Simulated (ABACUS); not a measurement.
Run report: I, band-structure run

I (Fmmm, 1 atom in the cell), computed with Kohn-Sham DFT of a periodic cell, OLYP, SG15 ONCV 1.2 PBE, no spin polarisation (ABACUS 3.10.1).

The structure derives from a Materials Project entry. It belongs to a series of runs on one base structure; here: bands on the converged density.

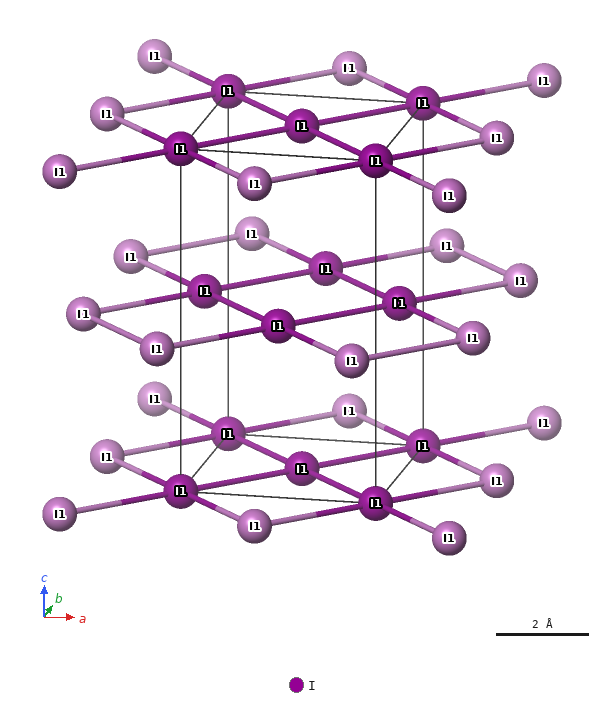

Figure 1. The structure (ball-and-stick view of the cell 4 times as large as that of the calculation, set on its symmetry axes, seen slightly off an axis; neighbours outside the cell are drawn fainter; atoms are numbered from 1 in the order of the input).

**Input file**
```
INPUT_PARAMETERS
suffix              I
calculation         nscf
basis_type          pw
pseudo_dir          ./
symmetry            -1
dft_functional      GGA_X_OPTX+GGA_C_LYP
ecutwfc             71.0
pseudo_rcut         10
nspin               1
nbands              19
ks_solver           dav
smearing_method     fd
smearing_sigma      0.00367493
scf_thr             1e-08
scf_nmax            100
mixing_type         broyden
mixing_beta         0.7
init_chg            file
pw_diag_thr         1e-07
out_band            1
kpar                4
```

**File STRU**
```
ATOMIC_SPECIES
I 126.9045 I_ONCV_PBE-1.2.upf

LATTICE_CONSTANT
8.6356380396

LATTICE_VECTORS
0.0000000000 0.5176614556 0.8555855407
0.4797263979 0.0000000000 0.8555855407
0.4797263979 0.5176614556 0.0000000000

ATOMIC_POSITIONS
Cartesian

I
0.0
1
0.0000000000 0.0000000000 0.0000000000 1 1 1
```

**File KPT**
```
K_POINTS
18
Line
0.00000000 0.00000000 0.00000000 10 // G
0.50000000 0.00000000 0.50000000 10 // Y
0.50000000 0.11389424 0.61389424 10 // C
0.05041614 0.50000000 0.55041614 10 // D
0.00000000 0.50000000 0.50000000 10 // X
0.00000000 0.00000000 0.00000000 10 // G
0.50000000 0.50000000 0.00000000 10 // Z
0.94958386 0.50000000 0.44958386 10 // D1
0.86227752 0.36227752 0.50000000 10 // H
0.50000000 0.11389424 0.61389424 1 // C
0.50000000 0.88610576 0.38610576 10 // C1
0.50000000 0.50000000 0.00000000 1 // Z
0.00000000 0.50000000 0.50000000 10 // X
0.13772248 0.63772248 0.50000000 1 // H1
0.86227752 0.36227752 0.50000000 10 // H
0.50000000 0.00000000 0.50000000 1 // Y
0.50000000 0.50000000 0.50000000 10 // L
0.00000000 0.00000000 0.00000000 1 // G
```

Launched with:
```bash
OMP_NUM_THREADS=1 mpirun -np 4 abacus > log
```

**Output**
```
ABACUS v3.10.1

               Atomic-orbital Based Ab-initio Computation at UStc

 ------------------------------------------------------------------------------------

 READING GENERAL INFORMATION
                           global_out_dir = OUT.I/
                           global_in_card = INPUT
                               pseudo_dir = ./
                              orbital_dir =
                                    DSIZE = 4
                                    GSIZE = 1

 READING UNITCELL INFORMATION
                                    ntype = 1
                  lattice constant (Bohr) = 8.63564
              lattice constant (Angstrom) = 4.56978

 READING ATOM TYPE 1
                               atom label = I
                      L=0, number of zeta = 1
                      L=1, number of zeta = 1
                      L=2, number of zeta = 1
             number of atom for this type = 1

                        TOTAL ATOM NUMBER = 1
CARTESIAN COORDINATES ( UNIT =       8.635638039600 Bohr ).
    atom                   x                   y                   z     mag                  vx                  vy                  vz
tauc_I1            0.0000000000        0.0000000000        0.0000000000  0.0000        0.0000000000        0.0000000000        0.0000000000

                          Volume (Bohr^3) = 273.663
                             Volume (A^3) = 40.5526

 Lattice vectors: (Cartesian coordinate: in unit of a_0)
                   +0           +0.517661           +0.855586
            +0.479726                  +0           +0.855586
            +0.479726           +0.517661                  +0
 Reciprocal vectors: (Cartesian coordinate: in unit of 2 pi/a_0)
             -1.04226           +0.965882           +0.584395
             +1.04226           -0.965882           +0.584395
             +1.04226           +0.965882           -0.584395
 The esolver type has been set to : ksdft_pw

                PAO radial cut off (Bohr) = 10

 Read in pseudopotential file is I_ONCV_PBE-1.2.upf
                     pseudopotential type = NC
          exchange-correlation functional = PBE
                 nonlocal core correction = 0
                        valence electrons = 17
                                     lmax = 2
                           number of zeta = 0
                     number of projectors = 6
                           L of projector = 0
                           L of projector = 0
                           L of projector = 1
                           L of projector = 1
                           L of projector = 2
                           L of projector = 2
 XC functional updated to : GGA_X_OPTX+GGA_C_LYP
          exchange-correlation functional = GGA_X_OPTX+GGA_C_LYP
     initial pseudo atomic orbital number = 0

 SETUP THE ELECTRONS NUMBER
             electron number of element I = 17
       total electron number of element I = 17
            AUTOSET number of electrons:  = 17
                           occupied bands = 9
                                   NBANDS = 19
                                   NLOCAL = 9

%%%%%%%%%%%%%%%%%%%%%%%%%%%%%%%%%%%%%%%%%%%%%%%%%%%%%%%%%%%%%%%%%%%%%%%%%%%%%%%%%%%%%%%%%%%%%%%%%%%%%%%%%%
 Warning: the number of valence electrons in pseudopotential > 7 for I: [Kr] 4d10 5s2 5p5
 Pseudopotentials with additional electrons can yield (more) accurate outcomes, but may be less efficient.
 If you're confident that your chosen pseudopotential is appropriate, you can safely ignore this warning.
%%%%%%%%%%%%%%%%%%%%%%%%%%%%%%%%%%%%%%%%%%%%%%%%%%%%%%%%%%%%%%%%%%%%%%%%%%%%%%%%%%%%%%%%%%%%%%%%%%%%%%%%%%

 SETUP THE PLANE WAVE BASIS
 energy cutoff for charge/potential (unit:Ry) = 284
            fft grid for charge/potential = [ 48, 45, 36 ]
                        fft grid division = [ 1, 1, 1 ]
        big fft grid for charge/potential = [ 48, 45, 36 ]
                                     nbxx = 77760
                                     nrxx = 77760

 SETUP PLANE WAVES FOR CHARGE/POTENTIAL
                    number of plane waves = 22087
                         number of sticks = 1099

 PARALLEL PW FOR CHARGE/POTENTIAL
     PROC   COLUMNS(POT)             PW
        1           1099          22087
 --------------- sum -------------------
        1           1099          22087
                            number of |g| = 3003
                                  max |g| = 536.294
                                  min |g| = 0

----------- Double Check Mixing Parameters Begin ------------
mixing_type: broyden
mixing_beta: 0.7
mixing_gg0: 1
mixing_gg0_min: 0.1
mixing_ndim: 8
----------- Double Check Mixing Parameters End ------------

 SETUP K-POINTS
                                    nspin = 1
                                   nkstot = 135
K-POINTS DIRECT COORDINATES
 KPOINTS    DIRECT_X    DIRECT_Y    DIRECT_Z  WEIGHT
       1  0.00000000  0.00000000  0.00000000  1.0000
       2  0.05000000  0.00000000  0.05000000  1.0000
       3  0.10000000  0.00000000  0.10000000  1.0000
       4  0.15000000  0.00000000  0.15000000  1.0000
       5  0.20000000  0.00000000  0.20000000  1.0000
       6  0.25000000  0.00000000  0.25000000  1.0000
       7  0.30000000  0.00000000  0.30000000  1.0000
       8  0.35000000  0.00000000  0.35000000  1.0000
       9  0.40000000  0.00000000  0.40000000  1.0000
      10  0.45000000  0.00000000  0.45000000  1.0000
      11  0.50000000  0.00000000  0.50000000  1.0000
      12  0.50000000  0.01138942  0.51138942  1.0000
      13  0.50000000  0.02277885  0.52277885  1.0000
      14  0.50000000  0.03416827  0.53416827  1.0000
      15  0.50000000  0.04555770  0.54555770  1.0000
      16  0.50000000  0.05694712  0.55694712  1.0000
      17  0.50000000  0.06833654  0.56833654  1.0000
      18  0.50000000  0.07972597  0.57972597  1.0000
      19  0.50000000  0.09111539  0.59111539  1.0000
      20  0.50000000  0.10250482  0.60250482  1.0000
      21  0.50000000  0.11389424  0.61389424  1.0000
      22  0.45504161  0.15250482  0.60754643  1.0000
      23  0.41008323  0.19111539  0.60119862  1.0000
      24  0.36512484  0.22972597  0.59485081  1.0000
      25  0.32016646  0.26833654  0.58850300  1.0000
      26  0.27520807  0.30694712  0.58215519  1.0000
      27  0.23024968  0.34555770  0.57580738  1.0000
      28  0.18529130  0.38416827  0.56945957  1.0000
      29  0.14033291  0.42277885  0.56311176  1.0000
      30  0.09537453  0.46138942  0.55676395  1.0000
[... 105 further k points ...]

           k-point number in this process = 34
       minimum distributed K point number = 33

[... K-POINTS CARTESIAN COORDINATES: 34 rows ...]

[... K-POINTS DIRECT COORDINATES: 34 rows ...]

 SETUP PLANE WAVES FOR WAVE FUNCTIONS
     energy cutoff for wavefunc (unit:Ry) = 71
              fft grid for wave functions = [ 48, 45, 36 ]
                    number of plane waves = 3561
                         number of sticks = 323

 PARALLEL PW FOR WAVE FUNCTIONS
     PROC   COLUMNS(POT)             PW
        1            323           3561
 --------------- sum -------------------
        1            323           3561

 SETUP NONLOCAL PSEUDOPOTENTIALS IN PLANE WAVE BASIS
 I non-local projectors:
 projector 1 L=0
 projector 2 L=0
 projector 3 L=1
 projector 4 L=1
 projector 5 L=2
 projector 6 L=2
      TOTAL NUMBER OF NONLOCAL PROJECTORS = 18

 Init Non-Local PseudoPotential table :
 Init Non-Local-Pseudopotential done.

                                     npwx = 2779

 -------------------------------------------
 NONSELF-CONSISTENT
 -------------------------------------------
                                 init_chg = file
 try to read charge from file
 Read in the charge density: OUT.I//I-CHARGE-DENSITY.restart

 PW ALGORITHM --------------- ION=   1  ELEC=   1--------------------------------
 k(1/135) Iter steps (avg)=14 threshold=1e-07
 k(2/135) Iter steps (avg)=15 threshold=1e-07
 k(3/135) Iter steps (avg)=21 threshold=1e-07
 k(4/135) Iter steps (avg)=27 threshold=1e-07
 k(5/135) Iter steps (avg)=16 threshold=1e-07
 k(6/135) Iter steps (avg)=16 threshold=1e-07
 k(7/135) Iter steps (avg)=26 threshold=1e-07
 k(8/135) Iter steps (avg)=17 threshold=1e-07
 k(9/135) Iter steps (avg)=14 threshold=1e-07
 k(10/135) Iter steps (avg)=15 threshold=1e-07
 k(11/135) Iter steps (avg)=19 threshold=1e-07
 k(12/135) Iter steps (avg)=22 threshold=1e-07
 k(13/135) Iter steps (avg)=17 threshold=1e-07
 k(14/135) Iter steps (avg)=17 threshold=1e-07
 k(15/135) Iter steps (avg)=14 threshold=1e-07
 k(16/135) Iter steps (avg)=15 threshold=1e-07
 k(17/135) Iter steps (avg)=14 threshold=1e-07
 k(18/135) Iter steps (avg)=13 threshold=1e-07
 k(19/135) Iter steps (avg)=14 threshold=1e-07
 k(20/135) Iter steps (avg)=14 threshold=1e-07
 k(21/135) Iter steps (avg)=15 threshold=1e-07
 k(22/135) Iter steps (avg)=15 threshold=1e-07
 k(23/135) Iter steps (avg)=16 threshold=1e-07
 k(24/135) Iter steps (avg)=18 threshold=1e-07
 k(25/135) Iter steps (avg)=21 threshold=1e-07
 k(26/135) Iter steps (avg)=18 threshold=1e-07
 k(27/135) Iter steps (avg)=20 threshold=1e-07
 k(28/135) Iter steps (avg)=18 threshold=1e-07
 k(29/135) Iter steps (avg)=16 threshold=1e-07
 k(30/135) Iter steps (avg)=13 threshold=1e-07
 k(31/135) Iter steps (avg)=16 threshold=1e-07
 k(32/135) Iter steps (avg)=17 threshold=1e-07
 k(33/135) Iter steps (avg)=17 threshold=1e-07
 k(34/135) Iter steps (avg)=19 threshold=1e-07
[... levels at 34 k points of this process ...]

 Density error is 0.00000000000
                          Error Threshold = 1.00000000000e-07
----------------------------------------------------------
     Energy           Rydberg                 eV
----------------------------------------------------------
 E_KohnSham     -198.8106428785      -2704.9575661909
 E_KS(sigma->0) -198.8103168797      -2704.9531307490
 E_Harris       -198.8106428785      -2704.9575661909
 E_band         -27.0226432777       -367.6619235985
 E_one_elec     -106.7653140174      -1452.6166193960
 E_Hartree      52.7863700622        718.1954095820
 E_xc           -19.7762475529       -269.0696517776
 E_Ewald        -125.0547993727      -1701.4578337155
 E_entropy(-TS) -0.0006519977        -0.0088708838
 E_descf        0.0000000000         0.0000000000
 E_exx          0.0000000000         0.0000000000
 E_Fermi        0.4997052349         6.7988385156
----------------------------------------------------------

 charge density convergence is achieved
 final etot is -2704.9575662 eV
 EFERMI = 6.7988385156 eV

 STATE ENERGY(eV) AND OCCUPATIONS    NSPIN == 1
 1/34 kpoint (Cartesian) = 0.0000 0.0000 0.0000 (2779 pws)
       1       -38.3013      0.0148148
       2       -38.2856      0.0148148
       3       -38.0308      0.0148148
       4       -38.0095      0.0148148
       5       -37.9401      0.0148148
       6       -6.58131      0.0148148
       7        5.35571      0.0148148
       8        8.04283    2.32024e-13
       9        8.34719    5.27103e-16
      10        12.5929    6.98897e-53
      11        14.9711    1.53983e-73
      12        15.7770    1.53886e-80
      13        19.9462        0.00000
      14        20.3195        0.00000
      15        20.5862        0.00000
      16        21.4407        0.00000
      17        25.5859        0.00000
      18        25.6660        0.00000
      19        29.1760        0.00000

 2/34 kpoint (Cartesian) = 0.0000 0.096588 0.0000 (2776 pws)
       1       -38.3004      0.0148148
       2       -38.2859      0.0148148
       3       -38.0309      0.0148148
       4       -38.0097      0.0148148
       5       -37.9397      0.0148148
       6       -6.53392      0.0148148
       7        5.38991      0.0148148
       8        7.84094    1.31544e-11
       9        8.12927    4.11836e-14
      10        12.6734    1.39486e-53
      11        15.2923    2.49849e-76
      12        16.0730    4.13075e-83
      13        19.2958        0.00000
      14        19.2969        0.00000
      15        21.7582        0.00000
      16        22.2124        0.00000
      17        23.4833        0.00000
      18        27.7137        0.00000
      19        29.2540        0.00000

 3/34 kpoint (Cartesian) = 0.0000 0.19318 0.0000 (2760 pws)
       1       -38.2977      0.0148148
       2       -38.2867      0.0148148
       3       -38.0314      0.0148148
       4       -38.0100      0.0148148
       5       -37.9387      0.0148148
       6       -6.39330      0.0148148
       7        5.48978      0.0148148
       8        7.32954    3.63950e-07
       9        7.57285    2.80357e-09
      10        12.8914    1.78551e-55
      11        16.1613    7.06839e-84
      12        16.8601        0.00000
      13        18.3081        0.00000
      14        18.3270        0.00000
      15        21.4609        0.00000
      16        23.1917        0.00000
      17        23.5486        0.00000
      18        29.3894        0.00000
      19        29.4872        0.00000

 4/34 kpoint (Cartesian) = 0.0000 0.28976 0.0000 (2760 pws)
       1       -38.2934      0.0148148
       2       -38.2880      0.0148148
       3       -38.0320      0.0148148
       4       -38.0106      0.0148148
       5       -37.9370      0.0148148
       6       -6.16428      0.0148148
       7        5.64703      0.0148148
       8        6.67704      0.0136226
       9        6.84808     0.00402857
      10        13.2163    2.68783e-58
      11        17.4089        0.00000
      12        17.4201        0.00000
      13        17.4887        0.00000
      14        17.7568        0.00000
      15        19.8552        0.00000
      16        24.7559        0.00000
      17        25.0635        0.00000
      18        28.5025        0.00000
      19        29.8725        0.00000

 5/34 kpoint (Cartesian) = 0.0000 0.38635 0.0000 (2768 pws)
       1       -38.2896      0.0148148
       2       -38.2880      0.0148148
       3       -38.0329      0.0148148
       4       -38.0113      0.0148148
       5       -37.9350      0.0148148
       6       -5.85584      0.0148148
       7        5.84770      0.0148148
       8        6.00473      0.0148148
       9        6.07296      0.0148148
      10        13.6251    7.55750e-62
      11        16.6209    7.19666e-88
      12        16.8541        0.00000
      13        17.2356        0.00000
      14        18.9120        0.00000
      15        20.1148        0.00000
      16        26.3373        0.00000
      17        26.7078        0.00000
      18        26.7256        0.00000
      19        28.7932        0.00000

 6/34 kpoint (Cartesian) = 0.0000 0.48294 0.0000 (2772 pws)
       1       -38.2914      0.0148148
       2       -38.2821      0.0148148
       3       -38.0338      0.0148148
       4       -38.0122      0.0148148
       5       -37.9328      0.0148148
       6       -5.48264      0.0148148
       7        5.31069      0.0148148
       8        5.38028      0.0148148
       9        6.07248      0.0148148
      10        14.0238    2.60140e-65
      11        15.9399    5.92256e-82
      12        15.9943    1.99413e-82
      13        16.4213    3.89631e-86
      14        20.6000        0.00000
      15        21.5415        0.00000
      16        24.8145        0.00000
      17        27.2827        0.00000
      18        28.2435        0.00000
      19        28.4625        0.00000

[... levels at 28 further k points ...]

 --------------------------------------------
 !FINAL_ETOT_IS -2704.957566190882 eV
 --------------------------------------------

 Output bands in file: OUT.I/BANDS_1.dat
```

**Results in brief**

```tsv
quantity	value
outcome	converged
space group (tolerance 0.01 Å)	Fmmm (69)
electrons treated	17
Fermi energy of the self-consistent step	7.201 eV
hardware	4 threads of Intel Xeon (Sapphire Rapids), 16 GiB of memory available, shared host
wall time	13 s (CPU time 53 s)
peak memory	0.4 GiB
```

**Notes**

The cell holds an odd number of electrons but the run has no spin polarisation, so it comes out as a metal.
